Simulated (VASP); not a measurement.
# Electronic density of states of InSe

InSe (space group R3m, No. 160), with a = 3.978 Å and c = 24.351 Å. Calculated in VASP with the LDA functional (10 × 10 × 10 k-points). The cell was relaxed with LDA. Zero is the top of the valence band.

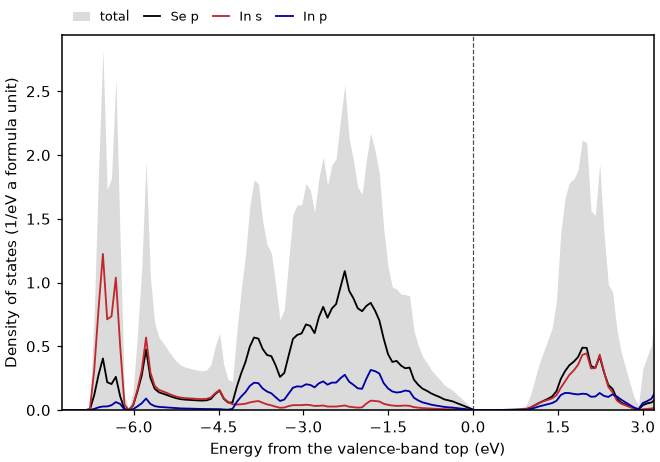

On the mesh of the run the filled and the empty states are 0.19 eV apart. From about −6.8 eV up to zero the filled states follow one another without a break and hold 7 electrons a formula unit; taken together they are mainly Se p (about 35 %). The run's other 12 electrons a formula unit lie deeper. Gaps from LDA tend to be too small. Just above the gap the states are so sparse that the curve seems empty up to about 0.9 eV. The curves by orbital and the shares of the total count only what lies inside spheres round the atoms; the rest lies between them. No spin–orbit coupling is included, which for In changes the states noticeably. InSe is reported in other crystal structures too.

Measured cost: 4.6 min on 4 MPI ranks of AMD EPYC 7R43 (Zen 3), shared host (VASP, SCF and DOS, LDA, InSe, 4 atoms, k-mesh 10×10×10, cutoff 400 eV).
